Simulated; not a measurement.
# Magnetic order in a calculation of Eu₄Bi₂O

Eu₄Bi₂O (space group I4/mmm, No. 139). Collinear spins, PBEsol+U. Arrows show the moments; their direction in space is only a way to draw them. Other atoms are drawn small. Thin lines mark a cell that repeats in the calculation.

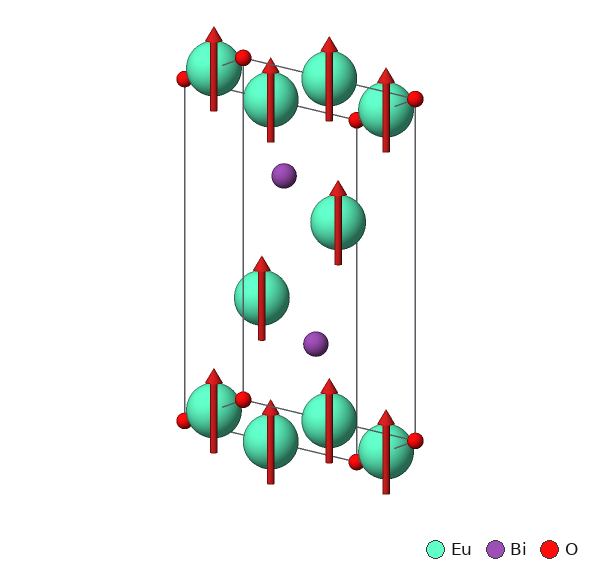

The Eu atoms carry 6.73 to 6.87 μB each, as the program attributes them to the atoms. All Eu moments point the same way: the order is ferromagnetic. One run doesn't tell whether another order has a lower energy.

The run (SCF, PBEsol+U, spin-polarised, Eu4Bi2O, 7 atoms, k-mesh 12×12×12, cutoff 420 eV) took 1.8 min on 4 threads of Intel Xeon 6975P-C (Granite Rapids), shared host.
